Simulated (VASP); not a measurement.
# The band structure of ZnS by LDA, PBE and r²SCAN

Wurtzite (ZnS) in the hexagonal space group P6₃mc, a = 3.811 Å and c = 6.234 Å. The same cell and path were run with LDA, PBE and r²SCAN in VASP. Each set has its zero at its own valence-band top.

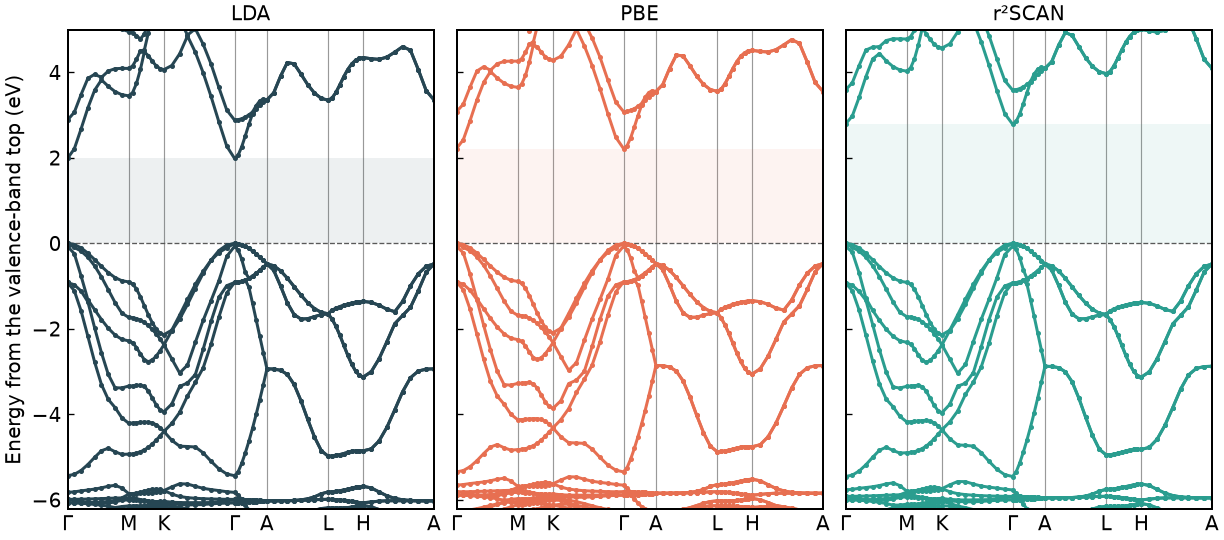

```
functional  gap on the path (eV)  smallest vertical gap (eV)  valence top  conduction bottom
       LDA                  1.99                        1.99            Γ                  Γ
       PBE                  2.22                        2.22            Γ                  Γ
    r²SCAN                  2.79                        2.79            Γ                  Γ
```

r²SCAN gives the widest gap on this path, 2.79 eV, and LDA the narrowest, 1.99 eV: 0.80 eV apart. Both band edges stay at the same points.

Values given without a source come from calculations.

Measured cost of the runs behind these results (VASP, SCF and bands, ZnS, 4 atoms, k-mesh 6×6×4, cutoff 350 eV), all on 8 MPI ranks of Intel Xeon Platinum 8259CL at 2.50GHz (Skylake/Cascade Lake), shared host:

| level | wall time |
| --- | --- |
| LDA | 13 s |
| PBE | 15 s |
| r2SCAN | 43 s |
